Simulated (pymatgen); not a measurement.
# CdF₂ seen with X-rays and with neutrons

CdF₂, cubic, space group Fm3̄m (No. 225), with a = 5.388 Å. The two patterns below are simulations from the same structure, for Cu Kα radiation (1.5418 Å) and neutrons of 1.494 Å (without magnetic scattering). The axis Q = 4π sin θ/λ doesn’t depend on the wavelength, so lines of the same planes stand at the same place.

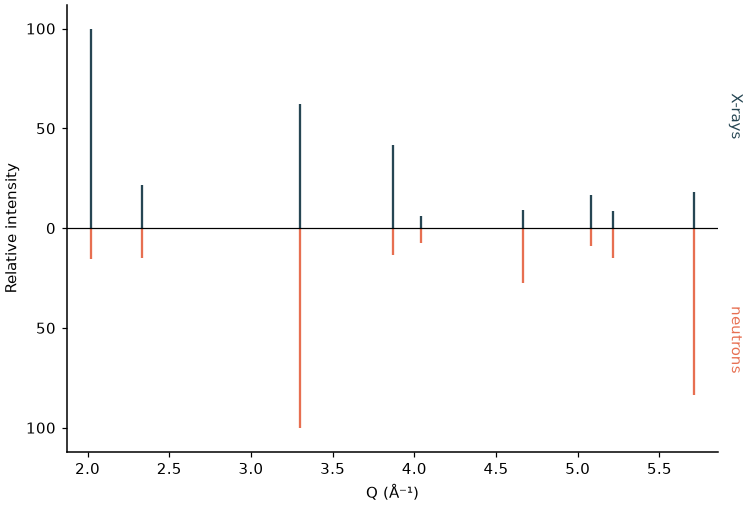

In the range that both cover, (111) (d = 3.111 Å) is the strongest line with X-rays and (220) (d = 1.905 Å) with neutrons. (422) goes from 18 % with X-rays to 84 % with neutrons. (111) goes from 100 % with X-rays to 15 % with neutrons. X-rays scatter from electrons, so Cd with 48 of them outweighs F with 9, and the atoms' scattering falls off towards high Q. Neutrons scatter from nuclei, without such a fall-off, and with scattering lengths that have nothing to do with the number of electrons: 4.9 fm for Cd and 5.7 fm for F. Both patterns are scaled to their strongest line in the range shown; lines under about 1 % are missing.

Wall times of the underlying runs (pymatgen, CdF2), all on 1 thread of Arm Neoverse N1, shared host:

| run | wall time |
| --- | --- |
| X-ray powder pattern | 2.5 s |
| neutron powder pattern | 1.9 s |
